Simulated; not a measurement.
# HfB2 (P6/mmm): in-plane stress against strain, fitted and tested on a withheld row

System: HfB2 (P6/mmm), 2 B and 1 Hf in the cell. From the study “HfB2 (P6/mmm): modes against biaxial strain in the (0001) plane, that of a and b”.

Method: DFT PBEsol, scalar-relativistic, plane waves, PAW; PAW set soft_1. Settings shared by all rows: cutoff 420 eV, 15×15×12 k-mesh. Spin-orbit coupling is left out, which can matter for the heavy elements here. The PAW files were made for PBE; the program adapts parts of them to the functional of the run, but their partial waves stay those of PBE, an approximation that was not tested in this session. Only the zone centre was solved, so an instability at another wavevector cannot show here.

Stress is positive in compression; energies are extrapolated to zero smearing, and E0 is that at rest; the edges not held and the atoms are relaxed in each cell; all runs use 15×15×12 k points and Methfessel-Paxton smearing of 0.2 eV.

The table, with one value held back:

```csv
strain (%),in-plane stress (GPa)
-4,28.82
-3,20.79
-2,13.32
-1,6.41
0,0.00
1,-5.92
2,?
3,-16.40
4,-21.05
```

Choose a law, fit it, and give the withheld in-plane stress (strain = 2 %).

**Law.** Hooke's law makes the stress proportional to the strain at first, and higher-order elasticity bends the line, so a cubic is fitted; stress is positive in compression. In symbols, σ = c0 + c1 x + c2 x² + c3 x³, x in %, with in-plane stress in GPa.

**Fit.** Least squares on 8 rows gives c0 = 0.0026549, c1 = -6.1547, c2 = 0.24286 and c3 = -0.0049224.

```csv
strain (%),computed,fit,computed − fit
-4,28.82,28.822,-0.002
-3,20.79,20.785,0.005
-2,13.32,13.323,-0.003
-1,6.41,6.405,0.005
0,0.00,0.003,-0.003
1,-5.92,-5.914,-0.006
3,-16.40,-16.409,0.009
4,-21.05,-21.045,-0.005
```

The slope at zero strain gives a biaxial modulus of −100 c1 = 615 GPa in the (0001) plane, that of a and b.

**Prediction.** At strain = 2 % the law predicts -11.375 GPa. The computed value is -11.36 GPa, 0.015 above the prediction (0.1 % of it). The row lies between fitted rows, so this is an interpolation. The miss is 3 times the rms residual of the fit, 0.005.

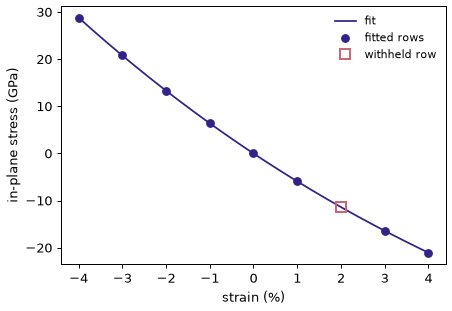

The rows, the fitted law and the withheld row.

Measured cost of this study's runs, whether or not they are used above (PBEsol, HfB2, 3 atoms, k-mesh 15×15×12, cutoff 420 eV), all on 4 threads of Arm Neoverse V1, shared host:

| run | runs | wall time |
| --- | --- | --- |
| cell relaxation | 10 | 7.9 to 15 s each |
| DFPT phonons | 9 | 38 to 41 s each |

[Logs are printed without paths, hosts, clocks, repeated set-up lines and the standing remarks that a program may print on its own settings, such as how far it seeks lower states.]

[Hosts, paths, dates, database ids (printed as entryN), source tags and the programs' standing remarks are cut or masked in the printed files.]
